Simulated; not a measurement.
# How the atoms sit in SO₂

SO₂ in the orthorhombic space group Aea2, with a = 5.995 Å, b = 5.925 Å and c = 6.216 Å. The picture shows the structure after relaxing cell and atoms with r²SCAN.

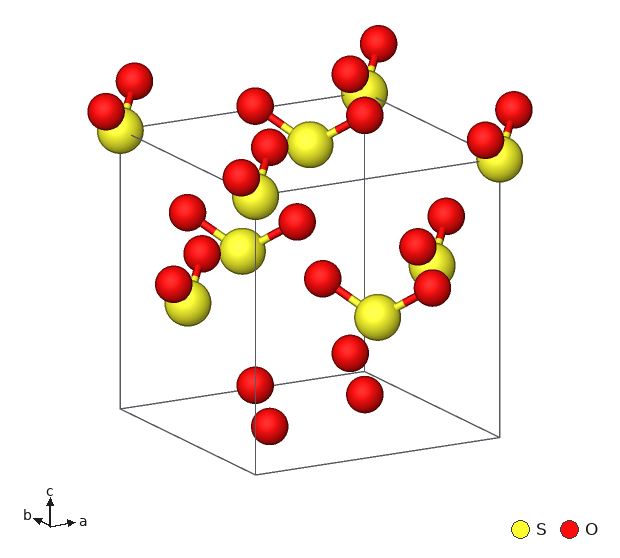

The frame is the conventional cell. Atoms beyond the cell are drawn where they complete the neighbours of those inside.

## Questions

1. How many O atoms surround each S, and how far away?
2. And seen from O: to which atoms is it bound?
3. Which formula do these two numbers give?

## Answers

1. Two O, 1.44 Å away.
2. To one S.
3. Each S has 2 bonds to O and each O has 1 to S, so there are 2/1 = 2 O for each S: SO₂.

Whether SO₂ takes this structure at room conditions isn't tested here.

The run (cell relaxation, r2SCAN, SO2, 6 atoms, k-mesh 5×6×6, cutoff 500 eV) took 28 s on 4 threads of Arm Neoverse V1, shared host.
